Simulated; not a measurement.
# MnBe3P3: one candidate of a structure search

The task: take a trial cell of MnBe3P3 to zero force and stress.

Computed with an electronic-structure code (DFT PBE, scalar-relativistic, plane waves, PAW, unless a step's input says otherwise).

### Step 1. Starting point

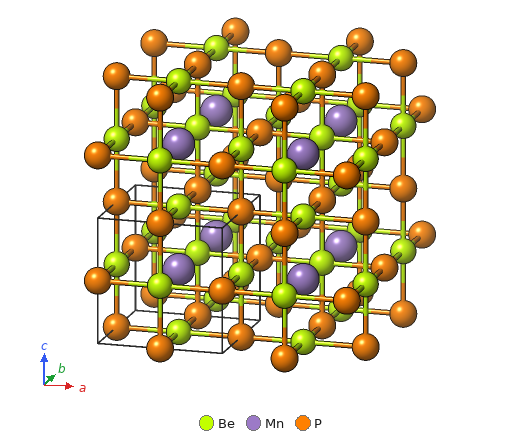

Start, viewed slightly off an axis; beryllium green, manganese light purple, phosphorus orange. 2×2×2 cells are drawn. Atoms on the faces are drawn again on the opposite ones.

Structure file:

```cif
data_structure
_symmetry_space_group_name_H-M 'P 1'
_symmetry_Int_Tables_number 1
_cell_length_a 4.6387
_cell_length_b 4.6387
_cell_length_c 4.6387
_cell_angle_alpha 90.000
_cell_angle_beta 90.000
_cell_angle_gamma 90.000
_cell_volume 99.82
loop_
_atom_site_label
_atom_site_type_symbol
_atom_site_fract_x
_atom_site_fract_y
_atom_site_fract_z
_atom_site_occupancy
Be1 Be 0.00000 0.50000 0.50000 1
Be2 Be 0.50000 0.50000 0.00000 1
Be3 Be 0.50000 0.00000 0.50000 1
Mn1 Mn 0.50000 0.50000 0.50000 1
P1 P 0.00000 0.50000 0.00000 1
P2 P 0.50000 0.00000 0.00000 1
P3 P 0.00000 0.00000 0.50000 1
```

The cell is invented: species swapped into a database cell of Ce3GaBr3 (Pm-3m, No. 221), with Be on the Ce sites, Mn on the Ga sites and P on the Br sites. The dimensions are guesses.

### Step 2. The guess as it stands, on a coarse mesh

input.yaml

```yaml
crystal:
  lattice:
    - [4.63872861, 0.0, 0.0]
    - [0.0, 4.63872861, 0.0]
    - [0.0, 0.0, 4.63872861]
  atoms:
    - { symbol: Be, position: [0.0, 0.5, 0.5] }
    - { symbol: Be, position: [0.5, 0.5, 0.0] }
    - { symbol: Be, position: [0.5, 0.0, 0.5] }
    - { symbol: Mn, position: [0.5, 0.5, 0.5], spin: 4.0 }
    - { symbol: P, position: [0.0, 0.5, 0.0] }
    - { symbol: P, position: [0.5, 0.0, 0.0] }
    - { symbol: P, position: [0.0, 0.0, 0.5] }
basis:
  ecutwfc: 420
kpoints:
  mp_grid: { grid: [4, 4, 4] }
hamiltonian:
  xc: pbe
scf:
  occupations: { method: gaussian, width: 0.1 }
  lower_state_search: "off"
output:
  forces: true
  stress: true
  eigenvalues: true
  populations: true
magnetization:
  spin_polarized: true
```

Run with:

```
dft run input.yaml --threads 1 --pin off --max-ram 2048MiB --backend cpu --events-out ev --progress --plain --runs-dir out
```

The program printed:

```text
[... 44 lines left out ...]
SCF 1 converged in 11 iterations: F = -6439.575086 eV  dr2 = 2.40e-8
SCF converged after 11 iterations
Magnetization: 3.7871 μB (19.8935 up, 16.1065 down)
Absolute magnetization: 3.8200 μB (∫|ρ↑−ρ↓|, with the PAW one-centre terms)
Spin contamination: 0.1001 ħ² per cell (⟨S²⟩ above its minimum at these occupations)
Per-site moments (μB) at R_I (Å): [(0.0022399404840423914, 0.9567377758125001), (0.0022399404840417188, 0.9567377758125001), (0.0022399404840418857, 0.9567377758125001), (3.0287158769764746, 0.9567377758125001), (0.0651509553635018, 0.9567377758125001), (0.06515095536350213, 0.9567377758125001), (0.06515095536350234, 0.9567377758125001)]
Free energy (F): -6439.575086 eV
Harris-Foulkes:  -6439.575086 eV  (|F-HF|=1.60e-8)
Internal energy: -6439.559863 eV  (E = F + TS)
E sigma→0 (E₀):  -6439.567475 eV
Entropy (-TS):   -0.015223 eV (-2.175 meV/atom)
Fermi energy:    8.089503 eV
--- Per-component energies (eV) ---
  E_band       = -277.379445
  E_kinetic    = 565.135756
  E_local      = -3047.410093  (includes V_loc(G=0)·N_el)
  E_nonlocal   = 364.119969
  E_hartree    = 1277.927205
  E_xc         = -349.810563
  E_vxc        = -380.322010  (∫ρ·V_xc dr)
  E_paw        = -3192.002990  (= ΣΔE_a)
  E_vpaw       = -334.759375  (= ΣTr[D̂ρ^β])
  E_aug_tail   = -0.000000  (compensation charges beyond the density's cutoff)
  E_ewald      = -2057.519147
  E_smearing   = -0.015223  (= −TS)
  E_closure    = -0.000000  (closes the sum)
  Σ components = -6439.575086   (vs F -6439.575086, Δ=0.00e0)
--- Forces (eV/Å), atoms counted from 1 ---
  atom   1  Be    -0.00000000    -0.00000000     0.00000000
  atom   2  Be     0.00000000    -0.00000000     0.00000000
  atom   3  Be     0.00000000    -0.00000000     0.00000000
  atom   4  Mn     0.00000000    -0.00000000     0.00000000
  atom   5  P      0.00000000    -0.00000000     0.00000000
  atom   6  P      0.00000000    -0.00000000    -0.00000000
  atom   7  P      0.00000000     0.00000000    -0.00000000
  max |Σ_I F_I| component: 1.54e-28 eV/Å
--- Stress (GPa, compression-positive) ---
       -5.083377      -0.000000       0.000000
        0.000000      -5.083377       0.000000
       -0.000000       0.000000      -5.083377
  P = ⅓ Tr σ = -5.0834 GPa (-50.834 kbar)
--- Band table (eV; the first three rows and the last of 20) ---
  k-point 0 ↑: bands = ["-72.1543", "-40.9457", "-40.9457", "-40.9457", "-4.7739", "-1.1725", "-1.1725", "2.5555", "2.5555", "2.5555", "5.5170", "5.5170", "5.5170", "5.7929", "5.7929", "5.8329", "5.9628", "5.9628", "5.9628", "8.6038", "8.6038", "8.6038", "10.9429", "10.9429", "11.8410", "11.8410", "11.8410"]
  k-point 1 ↑: bands = ["-72.1543", "-40.9457", "-40.9457", "-40.9456", "-4.4547", "-2.0233", "-1.1024", "2.8299", "2.8299", "3.0040", "4.2509", "4.7283", "4.7283", "5.8435", "5.9792", "6.6020", "6.6020", "6.9499", "7.0696", "7.5846", "8.2079", "8.2079", "10.5245", "10.8976", "10.8976", "11.7089", "12.3503"]
  k-point 2 ↑: bands = ["-72.1543", "-40.9457", "-40.9457", "-40.9454", "-3.7901", "-3.0933", "-1.0266", "3.3702", "3.3702", "3.4246", "3.6823", "3.9569", "3.9569", "5.9307", "5.9958", "6.5143", "6.7611", "6.7611", "7.5830", "8.4084", "8.4084", "9.1030", "9.8757", "9.8757", "10.0725", "11.5830", "13.6468"]
  k-point 9 ↓: bands = ["-68.7282", "-37.5842", "-37.5842", "-37.5842", "-2.3506", "-2.3506", "-2.3506", "1.8541", "1.8541", "1.8541", "3.1202", "4.2604", "7.4650", "7.4650", "9.0518", "9.0518", "9.0518", "9.2993", "9.2993", "9.2993", "9.9892", "9.9892", "11.4788", "11.4788", "11.4788", "14.7405", "14.7405"]
--- Löwdin populations: 7 sites ---
  site symbol       q [e]    m [muB]
     0     Be      0.7069     0.0008
     1     Be      0.7069     0.0008
     2     Be      0.7069     0.0008
     3     Mn     15.2224     3.4062
     4      P      5.7477     0.1179
     5      P      5.7477     0.1179
     6      P      5.7477     0.1179
  spilling = 0.039277 (of n_electrons = 36.000000)
```

Wall time 5.7 s (1 thread of Arm Neoverse V1, shared host); peak memory 0.37 GiB.

Site by site:

| atom | moment in the atom's sphere (μB) | Löwdin electrons |
| --- | --- | --- |
| Be1 | 0.00 | 0.71 |
| Be2 | 0.00 | 0.71 |
| Be3 | 0.00 | 0.71 |
| Mn4 | 3.03 | 15.22 |
| P5 | 0.07 | 5.75 |
| P6 | 0.07 | 5.75 |
| P7 | 0.07 | 5.75 |

The Löwdin counts miss 1.41 of the 36 electrons, which the atomic orbitals do not span, so they are no charges.

Read-out: pressure -5.1 GPa, largest force 0.00 eV/Å, gap on this mesh none (metal). A guess like this is first relaxed loosely on the coarse mesh.

### Step 3. Rough relaxation on the coarse mesh

Changes to input.yaml since step 2:

```diff
@@ -29 +29,6 @@
   spin_polarized: true
+relax:
+  adjacent_minimum: "off"
+  f_tol: 0.04
+  max_steps: 70
+  cell: { stress_tol: 0.4 }
```

Run with:

```
dft run input.yaml --threads 1 --pin off --max-ram 2048MiB --backend cpu --events-out ev --progress --plain --runs-dir out
```

The program printed:

```text
Warning: RAYON_NUM_THREADS=1 ignored (pool sized by the plan → 1); use --threads N
Engine: dft, aarch64-unknown-linux-gnu
Pseudopotentials: kind: paw
Pseudopotential: Be, paw, valence charge 2, recommended cutoff 420 eV (normal), Be.paw
Pseudopotential: Mn, paw, valence charge 15, recommended cutoff 420 eV (normal), Mn.paw
Pseudopotential: P, paw, valence charge 5, recommended cutoff 420 eV (normal), P.paw
Functional definition: PBE
  parameter kappa = 0.804
  parameter beta = 0.06672455060314922
  exchange = pbe_x(kappa = kappa, mu = beta*pi^2/3)
  correlation = pbe_c(beta = beta)
Crystal: 7 atoms, lattice volume = 99.815 Å³
Basis set: ecut = 420 eV, 1935 PW (Γ), exchange–correlation on 64×64×64 points (8 copies of the dense FFT grid, shifted against one another)
Bands: 27, of which v1, the nominal top of the filled ones, is band 18 counted from 1 (17 counted from 0)
Symmetry: 48 space group operations
Space group: Pm-3m (ITA 221), of the structure as read, at distance tolerance 4.6e-5 Å
Magnetic group: BNS 221.92 (UNI 1594), of the structure as read, at distance tolerance 4.6e-5 Å
k-points: 10 of 64
Non-local potential: Be, projectors of the file, l = 0: 2, l = 1: 2, l = 2: 1
Non-local potential: Mn, projectors of the file, l = 0: 3, l = 1: 2, l = 2: 3, l = 3: 1
Non-local potential: P, projectors of the file, l = 0: 2, l = 1: 2, l = 2: 2
PAW form: soft (Blöchl's): semilocal exchange-correlation on the pseudo side does not see the compensation charge
PAW one-centre angular grid: Be, 110 points (default); XC on 64 Gauss nodes
PAW one-centre angular grid: Mn, 590 points (default); XC on 64 Gauss nodes
PAW one-centre angular grid: P, 110 points (default); XC on 64 Gauss nodes
Initial density: superposition of atomic densities (chi_scale 0.1, normalization cell)
Starting moments: Σ|m| = 4 μB on 1 of 7 sites
Initial wavefunctions: pseudopotential atomic-orbital guess
Functional: x = pbe(κ = 0.804, μ = 0.2195149727645171), c = pbe(β = 0.06672455060314922)
SCF iter   1: F=—  HF=-6440.551739 eV  |F-HF|=—  |Δ(HF+E_count)|=         —  Δρ=7.12e-2 (↑2.00e-2 ↓7.12e-2)  dr2=1.26e1  dr2_m=8.37e-1  M=3.001 μB ∫|m|=3.250 μB  β_m=0.30  ethr=3.10e-3  ⟨swp⟩=8.4  Hψ=3046  notcnv=0
preconditioner: auto → Kerker (q_TF=auto, 2.302 Å⁻¹)  [metal: Δε(μ)=0.070 eV  Ē_g=6.943 eV  σ=0.100 eV  W_gap=0.37  n_scr=18 (ndim 8)  ℏωp=19.7 eV  f_vac=0.000  D(μ)=3.75/eV (n_scr^D=26)]
spin=Collinear: Kerker preconditioning applied to the charge; magnetization (m = ρ↑ − ρ↓) channel mixes plain (no charge-response kernel on spin).
SCF iter   2: F=—  HF=-6439.961517 eV  |F-HF|=—  |Δ(HF+E_count)|=   5.90e-1  Δρ=3.87e-2 (↑3.87e-2 ↓1.60e-2)  dr2=2.47e0  dr2_m=1.93e-1  M=3.891 μB ∫|m|=3.917 μB  β_m=0.30  ethr=3.10e-3  ⟨swp⟩=2.8  Hψ=1214  notcnv=0  defer=42
SCF iter   3: F=—  HF=-6439.678971 eV  |F-HF|=—  |Δ(HF+E_count)|=   2.83e-1  Δρ=2.01e-2 (↑1.38e-2 ↓2.01e-2)  dr2=7.56e-1  dr2_m=1.92e-1  M=3.643 μB ∫|m|=3.756 μB  β_m=0.30  ethr=3.10e-3  ⟨swp⟩=2.1  Hψ=906  notcnv=0  defer=48
Mixer restart at iter 3: flushing history
spin-set hold released at iteration 3 (the charge has settled, or the pull on large starting moments outlasts its swing): the magnetisation degrees of freedom join the quasi-Newton model from the next iteration; the mixer history was flushed
SCF iter   4: F=—  HF=-6439.635371 eV  |F-HF|=—  |Δ(HF+E_count)|=   4.36e-2  Δρ=1.39e-2 (↑1.18e-2 ↓1.39e-2)  dr2=3.97e-1  dr2_m=1.10e-1  M=3.664 μB ∫|m|=3.763 μB  β_m=0.65  ethr=2.10e-3  ⟨swp⟩=1.4  Hψ=530  notcnv=0  defer=48
SCF iter   5: F=—  HF=-6439.617272 eV  |F-HF|=—  |Δ(HF+E_count)|=   1.81e-2  Δρ=1.18e-2 (↑7.40e-3 ↓1.18e-2)  dr2=4.09e-1  dr2_m=6.32e-3  M=3.637 μB ∫|m|=3.714 μB  β_m=0.48  ethr=1.10e-3  ⟨swp⟩=2.4  Hψ=952  notcnv=0  defer=47
SCF iter   6: F=—  HF=-6439.576259 eV  |F-HF|=—  |Δ(HF+E_count)|=   4.10e-2  Δρ=2.34e-3 (↑2.34e-3 ↓2.11e-3)  dr2=2.15e-2  dr2_m=4.87e-4  M=3.750 μB ∫|m|=3.799 μB  β_m=0.74  ethr=1.10e-3  ⟨swp⟩=2.1  Hψ=801  notcnv=0  defer=43
SCF iter   7: F=—  HF=-6439.575057 eV  |F-HF|=—  |Δ(HF+E_count)|=   1.20e-3  Δρ=7.60e-4 (↑7.60e-4 ↓4.75e-4)  dr2=2.13e-3  dr2_m=8.44e-5  M=3.761 μB ∫|m|=3.802 μB  β_m=0.87  ethr=5.98e-5  ⟨swp⟩=1.7  Hψ=698  notcnv=0  defer=43
SCF iter   8: F=—  HF=-6439.575096 eV  |F-HF|=—  |Δ(HF+E_count)|=   3.95e-5  Δρ=4.56e-4 (↑4.56e-4 ↓3.21e-4)  dr2=6.46e-4  dr2_m=7.05e-6  M=3.777 μB ∫|m|=3.811 μB  β_m=0.93  ethr=5.92e-6  ⟨swp⟩=2.5  Hψ=796  notcnv=0  defer=43
SCF iter   9: F=—  HF=-6439.575103 eV  |F-HF|=—  |Δ(HF+E_count)|=   6.27e-6  Δρ=5.36e-5 (↑4.45e-5 ↓5.36e-5)  dr2=1.29e-5  dr2_m=1.80e-7  M=3.785 μB ∫|m|=3.817 μB  β_m=0.96  ethr=1.79e-6  ⟨swp⟩=2.1  Hψ=642  notcnv=0  defer=43
SCF iter  10: F=—  HF=-6439.575086 eV  |F-HF|=—  |Δ(HF+E_count)|=   1.62e-5  Δρ=3.92e-5 (↑2.81e-5 ↓3.92e-5)  dr2=4.83e-6  dr2_m=6.38e-8  M=3.787 μB ∫|m|=3.818 μB  β_m=0.98  ethr=3.58e-8  ⟨swp⟩=2.5  Hψ=795  notcnv=0  defer=43
iter 11 did not close the SCF: its close was put off until two iterations running show no level that it waits for move by more than its bar (scf_convergence_deferred on its scf_iter line)
SCF iter  11: F=-6439.575086 eV  HF=-6439.575086 eV  |F-HF|=1.60e-8  |Δ(HF+E_count)|=   2.31e-7  Δρ=3.61e-6 (↑3.11e-6 ↓3.61e-6)  dr2=2.40e-8  dr2_m=5.43e-9  M=3.787 μB ∫|m|=3.818 μB  β_m=0.99  ethr=2.78e-10  ⟨swp⟩=10.6  Hψ=2929  notcnv=0
iter 12 did not close the SCF: its close was put off until two iterations running show no level that it waits for move by more than its bar (scf_convergence_deferred on its scf_iter line)
SCF iter  12: F=-6439.575086 eV  HF=-6439.575086 eV  |F-HF|=5.65e-9  |Δ(HF+E_count)|=   2.17e-8  Δρ=2.47e-6 (↑7.37e-7 ↓2.47e-6)  dr2=9.99e-9  dr2_m=1.14e-9  M=3.787 μB ∫|m|=3.818 μB  β_m=0.98  ethr=6.67e-11  ⟨swp⟩=1.5  Hψ=1434  notcnv=0
SCF iter  13: F=-6439.575086 eV  HF=-6439.575086 eV  |F-HF|=1.56e-10  |Δ(HF+E_count)|=   1.03e-9  Δρ=4.57e-7 (↑1.52e-7 ↓4.57e-7)  dr2=2.30e-10  dr2_m=6.94e-11  M=3.787 μB ∫|m|=3.818 μB  ethr=2.77e-11  ⟨swp⟩=1.4  Hψ=1243  notcnv=0
SCF 1 converged in 13 iterations: F = -6439.575086 eV  dr2 = 2.30e-10
relax step   1: F+E_penalty+E_count = -6439.57508616 eV  Δ(F+E_penalty+E_count) = +0.000e0 eV  max|allowed force component| = 1.876e-29 eV/Å  Δτ_max = 0.0000 Å  P = -5.083 GPa  Ω = 99.815 Å³  (13 SCF iters, dr2 threshold 1.00e-7 eV, accepted)
[... 22 lines left out ...]
relax step   2: F+E_penalty+E_count = -6439.67732137 eV  Δ(F+E_penalty+E_count) = -1.022e-1 eV  max|allowed force component| = 2.887e-29 eV/Å  Δτ_max = 0.0000 Å  P = -1.405 GPa  Ω = 94.928 Å³  energy of the carried Pulay correction = +8.961e-4 eV  (9 SCF iters, dr2 threshold 7.00e-7 eV, accepted)
[... 12 lines left out ...]
relax step   3: F+E_penalty+E_count = -6439.68459354 eV  Δ(F+E_penalty+E_count) = -7.272e-3 eV  max|allowed force component| = 2.137e-29 eV/Å  Δτ_max = 0.0000 Å  P = +0.152 GPa  Ω = 93.186 Å³  energy of the carried Pulay correction = +1.226e-3 eV  (6 SCF iters, dr2 threshold 7.00e-7 eV, accepted)
[... 12 lines left out ...]
relax step   4: F+E_penalty+E_count = -6439.68373083 eV  Δ(F+E_penalty+E_count) = +8.627e-4 eV  max|allowed force component| = 1.790e-29 eV/Å  Δτ_max = 0.0000 Å  P = +0.140 GPa  Ω = 93.186 Å³  stress off target by 1.40e-1 GPa  SCF on the basis re-selected at this cell (its energy is not comparable with the rows above)  (6 SCF iters)
basis re-selected at this cell: Δ(F+E_penalty+E_count) = +8.627e-4 eV, ΔP = -0.011 GPa vs the last step (what re-selecting the basis moved, of the pressure what is left beyond the Pulay correction that the steps carried, after the strain that the cell walked since its last selection, with what the two solves' SCF thresholds leave and, on support functions, any second-order correction that the steps lacked; it is no measure of the basis error at this ecutwfc). This SCF's stress stands 1.40e-1 GPa from its target on what of the cell is left free (relax.cell.stress_tol is 4.00e-1 GPa) and its largest allowed force component is 1.79e-29 eV/Å (relax.f_tol is 4.00e-2 eV/Å): within both
SCF converged after 6 iterations
Magnetization: 3.7847 μB (19.8923 up, 16.1077 down)
Absolute magnetization: 3.8071 μB (∫|ρ↑−ρ↓|, with the PAW one-centre terms)
Spin contamination: 0.0826 ħ² per cell (⟨S²⟩ above its minimum at these occupations)
Per-site moments (μB) at R_I (Å): [(0.00807774908218731, 0.9350688077775176), (0.008077749082186085, 0.9350688077775176), (0.008077749082186454, 0.9350688077775176), (2.9418793058267276, 0.9350688077775176), (0.07269009888405993, 0.9350688077775176), (0.07269009888406022, 0.9350688077775176), (0.07269009888406008, 0.9350688077775176)]
Free energy (F): -6439.683731 eV
Harris-Foulkes:  -6439.683731 eV  (|F-HF|=1.01e-9)
Internal energy: -6439.671701 eV  (E = F + TS)
E sigma→0 (E₀):  -6439.677716 eV
Entropy (-TS):   -0.012030 eV (-1.719 meV/atom)
Fermi energy:    8.921757 eV
--- Per-component energies (eV) ---
  E_band       = -251.628822
  E_kinetic    = 572.447726
  E_local      = -2983.444813  (includes V_loc(G=0)·N_el)
  E_nonlocal   = 364.600097
  E_hartree    = 1256.933385
  E_xc         = -352.873073
  E_vxc        = -384.371522  (∫ρ·V_xc dr)
  E_paw        = -3192.135622  (= ΣΔE_a)
  E_vpaw       = -334.729326  (= ΣTr[D̂ρ^β])
  E_aug_tail   = -0.000002  (compensation charges beyond the density's cutoff)
  E_ewald      = -2105.199399
  E_smearing   = -0.012030  (= −TS)
  E_closure    = -0.000000  (closes the sum)
  Σ components = -6439.683731   (vs F -6439.683731, Δ=0.00e0)
--- Forces (eV/Å), atoms counted from 1 ---
  atom   1  Be    -0.00000000    -0.00000000     0.00000000
  atom   2  Be     0.00000000     0.00000000     0.00000000
  atom   3  Be    -0.00000000     0.00000000     0.00000000
  atom   4  Mn     0.00000000     0.00000000     0.00000000
  atom   5  P      0.00000000    -0.00000000     0.00000000
  atom   6  P     -0.00000000     0.00000000     0.00000000
  atom   7  P     -0.00000000     0.00000000    -0.00000000
  max |Σ_I F_I| component: 2.20e-29 eV/Å
--- Stress (GPa, compression-positive) ---
        0.140484       0.000000       0.000000
        0.000000       0.140484       0.000000
        0.000000       0.000000       0.140484
  P = ⅓ Tr σ = 0.1405 GPa (1.405 kbar)
--- Band table (eV; the first three rows and the last of 20) ---
  k-point 0 ↑: bands = ["-71.2711", "-40.0699", "-40.0699", "-40.0699", "-4.4021", "-0.4057", "-0.4057", "3.0180", "3.0180", "3.0180", "6.2075", "6.2075", "6.2075", "6.6375", "6.6375", "6.7489", "6.7515", "6.7515", "6.7515", "9.4932", "9.4932", "9.4932", "12.1019", "12.1019", "12.9487", "12.9487", "12.9487"]
[... 3 lines left out ...]
--- Relaxed structure (3 steps of the walk, 3 accepted, 1 SCFs on fresh bases) ---
  F+E_penalty+E_count = -6439.68373083 eV   max|allowed force component| = 1.790e-29 eV/Å   (the final SCF, on the basis selected at the relaxed cell)
  cell:  # Å, volume = 93.1856 Å³
    - [4.533666946800085, -2.8888949165808538e-34, 7.703719777548943e-34]
    - [-1.6049416203226968e-34, 4.533666946800085, 0.0]
    - [1.0271626370065257e-33, 0.0, 4.533666946800085]
  atoms:
    - { symbol: Be, position: [-7.964274540733185e-38, 0.5, 0.5] }
    - { symbol: Be, position: [0.5, 0.5, 8.688299498687555e-39] }
    - { symbol: Be, position: [0.5, 3.089173153421519e-38, 0.5] }
    - { symbol: Mn, position: [0.5, 0.5, 0.5] }
    - { symbol: P, position: [1.197054597578905e-37, 0.5, 1.9307332219283412e-39] }
    - { symbol: P, position: [0.5, -8.06081120447284e-38, -4.8268330548145406e-39] }
    - { symbol: P, position: [1.1970545975632158e-37, 7.240249568745267e-39, 0.5] }
--- Löwdin populations: 7 sites ---
  site symbol       q [e]    m [muB]
     0     Be      0.6886     0.0054
     1     Be      0.6886     0.0054
     2     Be      0.6886     0.0054
     3     Mn     15.2564     3.3368
     4      P      5.7402     0.1370
     5      P      5.7402     0.1370
     6      P      5.7402     0.1370
  spilling = 0.040482 (of n_electrons = 36.000000)
```

Wall time 18 s (1 thread of Arm Neoverse V1, shared host); peak memory 0.38 GiB.

Relaxation path:

| step | E - E(step 1) (eV/cell) | largest force component (eV/Å) | pressure (GPa) | volume (Å³) |
| --- | --- | --- | --- | --- |
| 1 | 0.0000 | 0.0000 | -5.08 | 99.82 |
| 2 | -0.1022 | 0.0000 | -1.40 | 94.93 |
| 3 | -0.1095 | 0.0000 | 0.15 | 93.19 |
| 4 | -0.1086 | 0.0000 | 0.14 | 93.19 |

Step 1 is the start. Step 4 repeats the geometry before it on a plane-wave basis chosen anew for that cell, so its energy need not be comparable with the rows above.

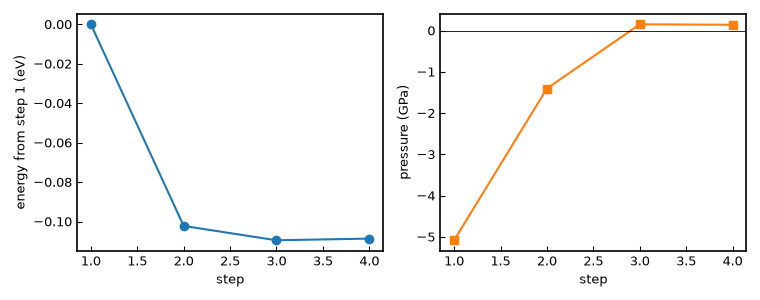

Energy and pressure along the relaxation.

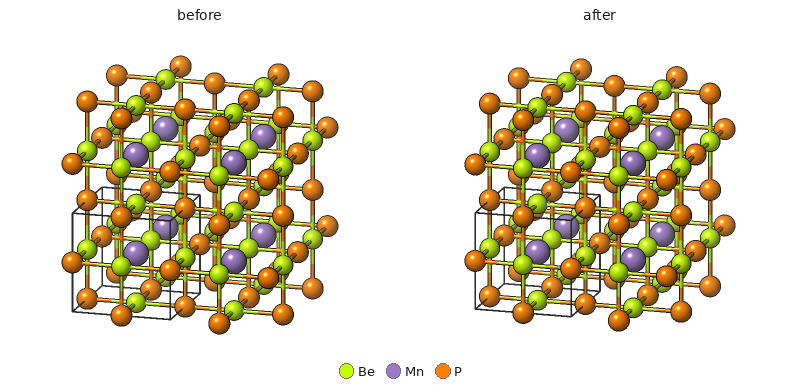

The structure before (left) and after (right) the relaxation, drawn at the same scale.

|  | before | after | change |
| --- | --- | --- | --- |
| a (Å) | 4.639 | 4.534 | -2.3 % |
| b (Å) | 4.639 | 4.534 | -2.3 % |
| c (Å) | 4.639 | 4.534 | -2.3 % |
| volume (Å³/atom) | 14.26 | 13.31 | -6.6 % |
| shortest distance (Å) | 2.319 | 2.267 | -2.3 % |
| space group (0.01 Å) | Pm-3m | Pm-3m | same |

The run keeps the 48 symmetry operations of the start, so it could not have lowered the symmetry.

Site by site:

```csv
atom,moment in the atom's sphere (μB),Löwdin electrons
Be1,0.01,0.69
Be2,0.01,0.69
Be3,0.01,0.69
Mn4,2.94,15.26
P5,0.07,5.74
P6,0.07,5.74
P7,0.07,5.74
```

The Löwdin counts miss 1.46 of the 36 electrons, which the atomic orbitals do not span, so they are no charges.

(Continued in part 2 of 2.)
